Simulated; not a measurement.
# Bands of RbLuS₂ along high-symmetry lines by PBEsol and r²SCAN

RbLuS₂ (space group R3̄m, No. 166), a = 3.991 Å and c = 22.838 Å. The same cell and path were run with PBEsol and r²SCAN. Each set has its zero at its own valence-band top.

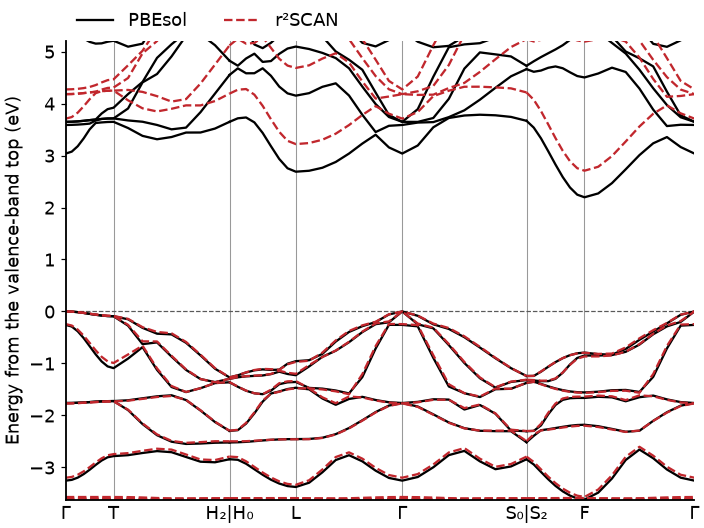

```
functional  gap on the path (eV)  smallest vertical gap (eV)  valence top  conduction bottom
    PBEsol                  2.20                        2.99            Γ                  F
    r²SCAN                  2.71                        3.50            Γ                  F
```

r²SCAN gives the widest gap on this path, 2.71 eV, and PBEsol the narrowest, 2.20 eV: 0.51 eV apart. Both band edges stay at the same points.

Unless a measurement is named, the values are calculated.

What the underlying runs cost (RbLuS2, 4 atoms, k-mesh 9×9×9), all on 2 threads of Intel Xeon Platinum 8259CL at 2.50GHz (Skylake/Cascade Lake), shared host:

| run | level | cutoff | dense mesh | wall time |
| --- | --- | --- | --- | --- |
| relaxation of atoms | PBEsol | 420 eV | – | 31 s |
| SCF, dense-mesh levels and bands, from a saved state | PBEsol | 420 eV | 18×18×18 | 35 s |
| SCF | r2SCAN | 500 eV | – | 20 s |
| SCF, dense-mesh levels and bands, from a saved state | r2SCAN | 500 eV | 18×18×18 | 68 s |
